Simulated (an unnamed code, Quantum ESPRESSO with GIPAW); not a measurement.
# Shieldings and field gradients in Rb2MgF4

The task is to compute NMR shifts of Rb2MgF4 site by site and to simulate its spectra.

Method: DFT, PBEsol, plane-wave PAW (pslibrary 1.0.0 recipes), scalar-relativistic, GIPAW; a patched development version of the program, in Quantum ESPRESSO with GIPAW 8.0dev (patched build).

## (1) Set-up

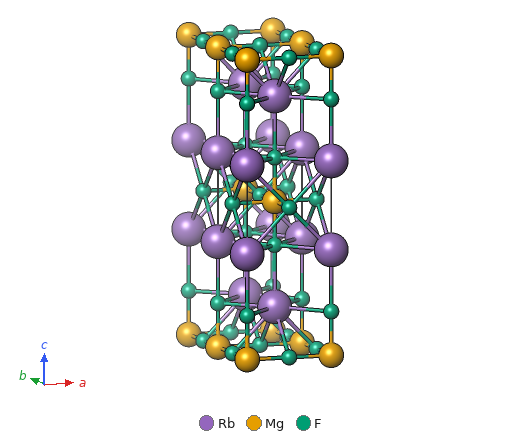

Start, viewed slightly off an axis; rubidium purple, magnesium orange, fluorine teal. 1×2×1 cells are drawn. This picture shows the conventional cell, with its axes. Some periodic images of atoms are drawn too.

The cell is a computed entry of the Materials Project; it need not be the form that is stable at ambient conditions.

This structure had its atoms relaxed beforehand (DFT, PBEsol, plane-wave PAW (pslibrary 1.0.0 recipes), Quantum ESPRESSO with GIPAW), starting from the database entry, since shieldings follow bond lengths closely.

## (2) Ground state

First the ground state. The response equations take the occupied wavefunctions as exact, so conv_thr is set much tighter than for an energy. No empty states are asked for: the response is solved without them. The mesh has a spacing of 0.44 Å⁻¹ at most. The PAW files were made with ld1.x from the pslibrary 1.0.0 recipes, with GIPAW reconstruction switched on (the recipe of F slightly mended, as the packaged one fails to give a sound file).

Contents of scf.in:

```
&control
  calculation = 'scf'
  prefix = 'x'
  outdir = './tmp/'
  pseudo_dir = './'
/
&system
  ibrav = 0
  nat = 7
  ntyp = 3
  ecutwfc = 65
  ecutrho = 390
  nbnd = 28
/
&electrons
  conv_thr = 1.0d-10
  mixing_beta = 0.7
  electron_maxstep = 100
/
ATOMIC_SPECIES
  Rb 85.468 Rb.pbesol-spn-kjpaw_psl.1.0.0-gipaw.UPF
  Mg 24.305 Mg.pbesol-spnl-kjpaw_psl.1.0.0-gipaw.UPF
  F 18.998 F.pbesol-n-kjpaw_psl.1.0.0-gipaw.UPF
CELL_PARAMETERS angstrom
  -2.02236251 2.02236251 6.88583408
  2.02236251 -2.02236251 6.88583408
  2.02236251 2.02236251 -6.88583408
ATOMIC_POSITIONS crystal
  Rb 0.35160929 0.35160929 -0.00000000
  Rb 0.64839071 0.64839071 0.00000000
  Mg -0.00000000 -0.00000000 -0.00000000
  F 0.14578231 0.14578231 -0.00000000
  F 0.85421769 0.85421769 0.00000000
  F 0.50000000 0.00000000 0.50000000
  F 0.00000000 0.50000000 0.50000000
K_POINTS automatic
  5 5 5 0 0 0
```

Started as:

```console
mpirun -np 4 pw.x -nk 4 -in scf.in > scf.out
```

What it wrote:

```text
using ibrav=0 with symmetry is DISCOURAGED, use correct ibrav instead

     bravais-lattice index     =            0
     lattice parameter (alat)  =      14.0901  a.u.
     unit-cell volume          =     760.2058 (a.u.)^3
     number of atoms/cell      =            7
     number of atomic types    =            3
     number of electrons       =        56.00
     number of Kohn-Sham states=           28
     kinetic-energy cutoff     =      65.0000  Ry
     charge density cutoff     =     390.0000  Ry
     scf convergence threshold =      1.0E-10
     mixing beta               =       0.7000
     number of iterations used =            8  plain     mixing
     Exchange-correlation= SLA-PW-PSX-PSC
                           (   1   4  10   8   0   0   0)
[...]
Rb                9.00    85.46800     Rb( 1.00)
     Mg               10.00    24.30500     Mg( 1.00)
     F                 7.00    18.99800     F ( 1.00)

     16 Sym. Ops., with inversion, found
[...]
number of k points=    18
[...]
Dense  grid:    98737 G-vectors     FFT dimensions: (  90,  90,  90)

     Smooth grid:    53859 G-vectors     FFT dimensions: (  75,  75,  75)

     Check: negative core charge=   -0.000007

     Initial potential from superposition of free atoms

     starting charge      55.9549, renormalised to      56.0000
     Starting wfcs are   37 randomized atomic wfcs

     Self-consistent Calculation

     iteration #  1     ecut=    65.00 Ry     beta= 0.70
     Davidson diagonalization with overlap
     ethr =  1.00E-02,  avg # of iterations =  2.0

     total energy              =    -848.45829894 Ry
     estimated scf accuracy    <       0.83779309 Ry

     iteration #  2     ecut=    65.00 Ry     beta= 0.70
     Davidson diagonalization with overlap
     ethr =  1.50E-03,  avg # of iterations =  4.0

     total energy              =    -848.66377588 Ry
     estimated scf accuracy    <       1.05350365 Ry

     iteration #  3     ecut=    65.00 Ry     beta= 0.70
     Davidson diagonalization with overlap
     ethr =  1.50E-03,  avg # of iterations =  2.0

     total energy              =    -848.86968065 Ry
     estimated scf accuracy    <       0.00625125 Ry

[...]
total energy              =    -848.87486332 Ry
[...]
iteration # 12     ecut=    65.00 Ry     beta= 0.70
     Davidson diagonalization with overlap
     ethr =  4.88E-12,  avg # of iterations =  3.1

     total energy              =    -848.87486332 Ry
     estimated scf accuracy    <          1.0E-10 Ry

     iteration # 13     ecut=    65.00 Ry     beta= 0.70
     Davidson diagonalization with overlap
     ethr =  1.86E-13,  avg # of iterations =  3.2

     End of self-consistent calculation
     [one-electron energies left out]

!    total energy              =    -848.87486332 Ry
     total all-electron energy =    -13115.075881 Ry
     estimated scf accuracy    <          1.5E-12 Ry

     The total energy is the sum of the following terms:
     one-electron contribution =    -258.52507409 Ry
     hartree contribution      =     157.22740404 Ry
     xc contribution           =     -93.97369122 Ry
     ewald contribution        =    -239.50745682 Ry
     one-center paw contrib.   =    -414.09604523 Ry

     convergence has been achieved in  13 iterations
[...]
JOB DONE.
```

It converged in 13 cycles to an estimated accuracy of 2e-12 Ry, on 18 irreducible k-points.

## (3) Shieldings

The job finds the current that a weak uniform field induces (applied as a long wave, q_gipaw) and the field that this current makes at each nucleus. On atoms with p or d valence electrons much of the paramagnetic part arises close to the nucleus, where the PAW partial waves rebuild the true states. pawproj makes the reconstruction use the PAW data sets' own projectors.

Contents of nmr.in:

```
&inputgipaw
  job = 'nmr'
  prefix = 'x'
  tmp_dir = './tmp/'
  restart_mode = 'from_scratch'
  verbosity = 'low'
  q_gipaw = 0.01
  spline_ps = .true.
  conv_threshold = 1.0d-11
  use_nmr_macroscopic_shape = .false.
  pawproj(1) = .true.
  pawproj(2) = .true.
  pawproj(3) = .true.
/
```

Started as:

```console
mpirun -np 4 gipaw.x -in nmr.in > nmr.out
```

What it wrote:

```text
[banner, memory and clock lines left out]
[a note of our patched build left out]

     Parallelizing q-star over 1 images

     IMPORTANT: XC functional enforced from input :
     Exchange-correlation= PBESOL
                           (   1   4  10   8   0   0   0)
     Any further DFT definition will be discarded
     Please, verify this is what you really want

     Check: negative core charge=   -0.000007
[...]
projs nearly linearly dependent: l=0  n1,n2= 1, 2  s=  0.99580793
[...]
alpha_pv=    140.9072 eV

     spline_ps is .false., expect some extrapolation errors

     q-space interpolation up to    78.00 Rydberg

     GIPAW job: nmr
     NMR macroscopic correction: no
[...]
Computing the magnetic susceptibility     isolve=0    ethr=  0.1000E-10
     Starting from scratch
     k-point #    1 of    18      pool #  1
[...]
End of magnetic susceptibility calculation

     f-sum rule (1st term):
           -49.2905         -0.0000         -0.0000
            -0.0000        -49.2905         -0.0000
             0.0000          0.0000        -49.2880

     f-sum rule (2nd term):
            -1.6597          0.0000          0.0000
            -0.0000         -1.6597         -0.0000
             0.0000         -0.0000         -1.6621

     f-sum rule (should be   -50.9461):
           -50.9502         -0.0000         -0.0000
            -0.0000        -50.9502         -0.0000
             0.0000          0.0000        -50.9501

[... susceptibilities left out ...]
     Contributions to the NMR chemical shifts: -------------------------------

     Macroscopic shape contribution in ppm:                    0.00
             0.0000          0.0000          0.0000
             0.0000          0.0000          0.0000
             0.0000          0.0000          0.0000

     Core contribution in ppm:

     Atom  1  Rb  pos: ( -0.000000  0.000000  0.649427)  core sigma:        3326.77
     Atom  2  Rb  pos: (  0.000000 -0.000000  1.197587)  core sigma:        3326.77
     Atom  3  Mg  pos: (  0.000000  0.000000  0.000000)  core sigma:         412.20
     Atom  4  F   pos: ( -0.000000  0.000000  0.269262)  core sigma:         305.83
     Atom  5  F   pos: (  0.000000 -0.000000  1.577752)  core sigma:         305.83
     Atom  6  F   pos: (  0.000000  0.271233  0.000000)  core sigma:         305.83
     Atom  7  F   pos: (  0.271233  0.000000  0.000000)  core sigma:         305.83

     Bare contribution in ppm:

     Atom  1  Rb  pos: ( -0.000000  0.000000  0.649427)  bare sigma:         105.48
[...]
Atom  2  Rb  pos: (  0.000000 -0.000000  1.197587)  bare sigma:         105.48
[...]
Atom  3  Mg  pos: (  0.000000  0.000000  0.000000)  bare sigma:          94.84
[...]
Atom  4  F   pos: ( -0.000000  0.000000  0.269262)  bare sigma:          84.60
[...]
Atom  5  F   pos: (  0.000000 -0.000000  1.577752)  bare sigma:          84.60
[...]
Atom  6  F   pos: (  0.000000  0.271233  0.000000)  bare sigma:          91.37
[...]
Atom  7  F   pos: (  0.271233  0.000000  0.000000)  bare sigma:          91.37
[...]
Diamagnetic contribution in ppm:

     Atom  1  Rb  pos: ( -0.000000  0.000000  0.649427)  dia sigma:         -16.00
[...]
Atom  2  Rb  pos: (  0.000000 -0.000000  1.197587)  dia sigma:         -16.00
[...]
Atom  3  Mg  pos: (  0.000000  0.000000  0.000000)  dia sigma:         169.02
[...]
Atom  4  F   pos: ( -0.000000  0.000000  0.269262)  dia sigma:          43.06
[...]
Atom  5  F   pos: (  0.000000 -0.000000  1.577752)  dia sigma:          43.06
[...]
Atom  6  F   pos: (  0.000000  0.271233  0.000000)  dia sigma:          43.28
[...]
Atom  7  F   pos: (  0.271233  0.000000  0.000000)  dia sigma:          43.28
[...]
Paramagnetic contribution in ppm:

     Atom  1  Rb  pos: ( -0.000000  0.000000  0.649427)  para sigma:       -1052.93
[...]
Atom  2  Rb  pos: (  0.000000 -0.000000  1.197587)  para sigma:       -1052.93
[...]
Atom  3  Mg  pos: (  0.000000  0.000000  0.000000)  para sigma:         250.28
[...]
Atom  4  F   pos: ( -0.000000  0.000000  0.269262)  para sigma:         147.21
[...]
Atom  5  F   pos: (  0.000000 -0.000000  1.577752)  para sigma:         147.21
[...]
Atom  6  F   pos: (  0.000000  0.271233  0.000000)  para sigma:         170.60
[...]
Atom  7  F   pos: (  0.271233  0.000000  0.000000)  para sigma:         170.60
[...]
Paramagnetic US occ-occ contribution in ppm:

     Atom  1  Rb  pos: ( -0.000000  0.000000  0.649427)  para_oo sigma:          -3.78
[...]
Atom  2  Rb  pos: (  0.000000 -0.000000  1.197587)  para_oo sigma:          -3.78
[...]
Atom  3  Mg  pos: (  0.000000  0.000000  0.000000)  para_oo sigma:          -1.86
[...]
Atom  4  F   pos: ( -0.000000  0.000000  0.269262)  para_oo sigma:          -0.94
[...]
Atom  5  F   pos: (  0.000000 -0.000000  1.577752)  para_oo sigma:          -0.94
[...]
Atom  6  F   pos: (  0.000000  0.271233  0.000000)  para_oo sigma:          -1.59
[...]
Atom  7  F   pos: (  0.271233  0.000000  0.000000)  para_oo sigma:          -1.59
[...]
Paramagnetic US L_R Q_R contribution in ppm:

     Atom  1  Rb  pos: ( -0.000000  0.000000  0.649427)  para_lq sigma:         713.84
[...]
Atom  2  Rb  pos: (  0.000000 -0.000000  1.197587)  para_lq sigma:         713.84
[...]
Atom  3  Mg  pos: (  0.000000  0.000000  0.000000)  para_lq sigma:        -366.85
[...]
Atom  4  F   pos: ( -0.000000  0.000000  0.269262)  para_lq sigma:        -310.54
[...]
Atom  5  F   pos: (  0.000000 -0.000000  1.577752)  para_lq sigma:        -310.54
[...]
Atom  6  F   pos: (  0.000000  0.271233  0.000000)  para_lq sigma:        -304.91
[...]
Atom  7  F   pos: (  0.271233  0.000000  0.000000)  para_lq sigma:        -304.91
[...]
Total NMR chemical shifts in ppm: ---------------------------------------
     (adopting the Simpson convention for anisotropy and asymmetry)-----------

     Atom  1  Rb  pos: ( -0.000000  0.000000  0.649427)  Total sigma:        3073.38
          3072.0304          0.0000         -0.0000
            -0.0000       3072.0304         -0.0000
            -0.0000         -0.0000       3076.0939

     Rb      1    anisotropy:      4.06    eta:    0.0000
[...]
Atom  2  Rb  pos: (  0.000000 -0.000000  1.197587)  Total sigma:        3073.38
[... its tensor is left out ...]
     Atom  3  Mg  pos: (  0.000000  0.000000  0.000000)  Total sigma:         557.62
           554.8668          0.0000          0.0000
             0.0000        554.8668         -0.0000
            -0.0000         -0.0000        563.1379

     Mg      3    anisotropy:      8.27    eta:    0.0000
[...]
Atom  4  F   pos: ( -0.000000  0.000000  0.269262)  Total sigma:         269.21
           273.2672         -0.0000         -0.0000
            -0.0000        273.2672          0.0000
             0.0000         -0.0000        261.1026

     F       4    anisotropy:    -12.16    eta:    0.0000
[...]
Atom  5  F   pos: (  0.000000 -0.000000  1.577752)  Total sigma:         269.21
[... its tensor is left out ...]
     Atom  6  F   pos: (  0.000000  0.271233  0.000000)  Total sigma:         304.57
           309.2053          0.0000          0.0000
             0.0000        294.0033         -0.0000
            -0.0000         -0.0000        310.5114

     F       6    anisotropy:    -15.86    eta:    0.1236
[...]
Atom  7  F   pos: (  0.271233  0.000000  0.000000)  Total sigma:         304.57
[... its tensor is left out ...]
```

The f-sum rule is met to 0.0041 of 50.9 (0.008 %). Converged shieldings require that this miss be small, but a small miss does not prove them.

From the symmetric part of each tensor, with principal values σ11 ≤ σ22 ≤ σ33: σ_iso is their mean, the span is σ33 − σ11 and the skew 3(σ_iso − σ22)/span. (gipaw.x prints an anisotropy in another convention.)

```csv
site,atom no.,atoms in cell,σ_iso (ppm),span (ppm),skew
Rb,1,2,3073,4,1.00
Mg,3,1,557.6,8.3,1.00
F(1),4,2,269.2,12.2,-1.00
F(2),6,2,304.6,16.5,-0.84
```

The macroscopic shape term is switched off. For a spherical sample the valence susceptibility of this run would add about 9 ppm to every site, a rough estimate, since the susceptibility converges slowly and lacks part of the PAW terms. Differences within the crystal don't depend on it, but shieldings of different compounds can't be compared to better than a few ppm without it.

An axis of order three or more runs through Rb, Mg and F(1), so two principal values coincide and the skew is ±1. In this run the largest span is that of F(2) (site symmetry mmm), with principal values 294.0, 309.2 and 310.5 ppm. On F(1) the least shielded direction lies along its short bond to Mg.

## (4) Field gradients

25Mg and 87Rb have a quadrupole moment, which couples to the field gradient and broadens the lines. The gradient is a property of the ground-state density and needs no response; it is taken from a second code that counts the whole PAW charge. C_Q = eQV_zz/h, with Q = 0.1994 barn for 25Mg, 0.1335 barn for 87Rb.

This step: DFT, PBEsol, plane-wave PAW, default files (PAW set soft_2), scalar-relativistic, field gradients (unnamed code), on the same atoms.

Contents of input.yaml:

```yaml
crystal:
  lattice:
    - [-2.0223625089, 2.0223625089, 6.8858340777]
    - [2.0223625089, -2.0223625089, 6.8858340777]
    - [2.0223625089, 2.0223625089, -6.8858340777]
  atoms:
    - { symbol: Rb, position: [0.3516092856, 0.3516092856, 0.0] }
    - { symbol: Rb, position: [0.6483907144, 0.6483907144, 0.0] }
    - { symbol: Mg, position: [0.0, 0.0, 0.0] }
    - { symbol: F, position: [0.1457823113, 0.1457823113, 0.0] }
    - { symbol: F, position: [0.8542176887, 0.8542176887, 0.0] }
    - { symbol: F, position: [0.5, 0.0, 0.5] }
    - { symbol: F, position: [0.0, 0.5, 0.5] }
kpoints:
  mp_grid: { grid: [6, 6, 6] }
scf:
  occupations: { method: fixed }
hamiltonian:
  xc: pbesol
  pseudopotentials: { kind: paw, frozen_core: stored }
output:
  forces: false
  stress: false
  efg: { quadrupole_moments_barn: { Rb: 0.1335, Mg: 0.1994 } }
  write_density: true
  write_potential: true
  elf: true
  volumetric_format: npy
```

Started as:

```console
dft run input.yaml --threads 4 --pin off --max-ram 8192MiB --backend cpu --events-out ev --progress --plain --runs-dir out
```

What it wrote:

```text
[... set-up, SCF cycles and energies left out ...]
--- PAW observables at the nuclei: V_zz in 10²¹ V/m², potentials from the cell's mean, atoms counted from 1 ---
  atom   1  Rb V_zz =    +0.226716   η = 0.0000   by run symmetry: allowed   C_q = +0.7318 MHz
  atom   2  Rb V_zz =    +0.226716   η = 0.0000   by run symmetry: allowed   C_q = +0.7318 MHz
  atom   3  Mg V_zz =    -0.575285   η = 0.0000   by run symmetry: allowed   C_q = -2.7737 MHz
  atom   4  F  V_zz =    +2.628401   η = 0.0000   by run symmetry: allowed
  atom   5  F  V_zz =    +2.628401   η = 0.0000   by run symmetry: allowed
  atom   6  F  V_zz =    +4.931806   η = 0.0370   by run symmetry: allowed
  atom   7  F  V_zz =    +4.931806   η = 0.0370   by run symmetry: allowed
--- Band table (eV; the first three rows and the last of 30) ---
  k-point 0: bands = ["-67.8343", "-34.7999", "-34.7999", "-34.7768", "-20.0389", "-19.9068", "-17.2218", "-16.7858", "-16.3058", "-16.2663", "-4.3738", "-4.0737", "-4.0737", "-3.9797", "-3.9797", "-3.9432", "0.3196", "0.3196", "0.8299", "1.5530", "1.7213", "1.9631", "1.9631", "2.3096", "2.3096", "2.3396", "2.4599", "2.4599", "9.0251", "11.2649", "12.2933", "12.3497", "12.5272", "13.5347", "13.5347"]
  k-point 1: bands = ["-67.8343", "-34.8013", "-34.8013", "-34.7768", "-19.9955", "-19.8931", "-17.1640", "-16.8284", "-16.3230", "-16.2945", "-4.3995", "-4.2158", "-4.0865", "-4.0346", "-3.9307", "-3.8686", "-0.0305", "0.5987", "0.8306", "1.6018", "1.6264", "1.6971", "1.9011", "2.0319", "2.1319", "2.4128", "2.4309", "2.4906", "9.9330", "11.5376", "12.6748", "13.0409", "13.0462", "13.7239", "13.8341"]
  k-point 2: bands = ["-67.8343", "-34.8042", "-34.8042", "-34.7766", "-19.9172", "-19.8746", "-17.0322", "-16.9117", "-16.3378", "-16.3298", "-4.4844", "-4.4354", "-4.2019", "-4.1518", "-4.1450", "-3.9169", "-0.5585", "1.0342", "1.0618", "1.1632", "1.5189", "1.8159", "1.8617", "2.1646", "2.2599", "2.3745", "2.4730", "2.5275", "11.3216", "11.6474", "12.1902", "13.1912", "13.9067", "14.4099", "14.7500"]
  k-point 29: bands = ["-67.8343", "-34.7999", "-34.7999", "-34.7768", "-19.9920", "-19.9547", "-17.2337", "-16.7858", "-16.2882", "-16.2682", "-4.4126", "-4.1496", "-4.1496", "-3.9260", "-3.8974", "-3.8974", "0.3268", "0.3268", "1.1290", "1.4495", "1.7251", "1.9371", "1.9371", "2.0692", "2.2693", "2.2693", "2.4991", "2.4991", "10.0024", "10.8729", "10.8808", "12.4872", "12.9808", "13.8157", "13.8157"]

[the lines on potentials at the nuclei are left out]
```

Wall time 3.8 s (4 threads); peak memory 0.5 GiB.

Among nuclei of half-integer spin the second-order effect is largest for 25Mg on Mg (spin 5/2, C_Q -2.77 MHz): at 9.4 T it moves the centre of gravity of the MAS line by -77 ppm from δ_iso, and by a quarter of that at twice the field, by δ_Q = −(3/40)(C_Q/ν0)²(1 + η²/3)[I(I+1) − 3/4]/[I²(2I−1)²] × 10⁶ ppm with ν0 = 24.5 MHz.

(Part 1 of 2 ends here.)

[Banner, clock, file and message-heading lines were taken out of the pw.x and gipaw.x logs.]

[Logs are printed without paths, hosts, clocks, repeated set-up lines and the standing remarks that a program may print on its own settings, such as how far it seeks lower states.]

[Hosts, paths, dates, database ids (printed as entryN), source tags and the programs' standing remarks are cut or masked in the printed files.]

[Where no reference line passes its bar on scatter, no shift is given, so a measured shift of this compound may stand uncompared.]
